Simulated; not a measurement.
# Magnetic order in a calculation of CrI₂

CrI₂ in the monoclinic space group C2/m. Collinear spins, PBEsol+U. Red arrows stand for moments up, blue ones for moments down; the arrows' direction in space is only a way to draw them. Other atoms are drawn small. Thin lines mark a cell that repeats in the calculation.

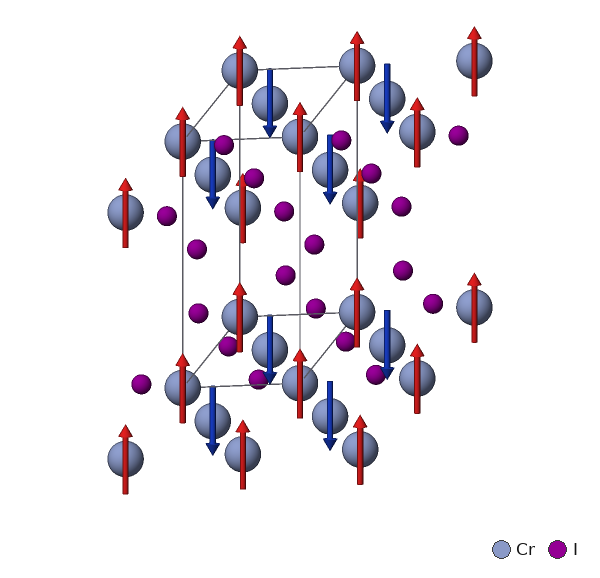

The Cr atoms carry 3.76 μB each, as the program attributes them to the atoms. Counted once each, as many moments point up as down, so the order is antiferromagnetic; the picture shows some atoms more than once. Seen from any one Cr atom, both Cr at 3.95 Å are parallel; all four Cr at 4.40 Å are antiparallel. One run doesn't tell whether another order has a lower energy.

Measured cost: 6 min on 2 threads of Arm Neoverse V2, shared host (SCF and magnetic anisotropy, from a saved state, PBEsol+U, spin-polarised, CrI2, 6 atoms, k-mesh 5×10×4, cutoff 420 eV). The earlier runs whose files it reads are not counted.
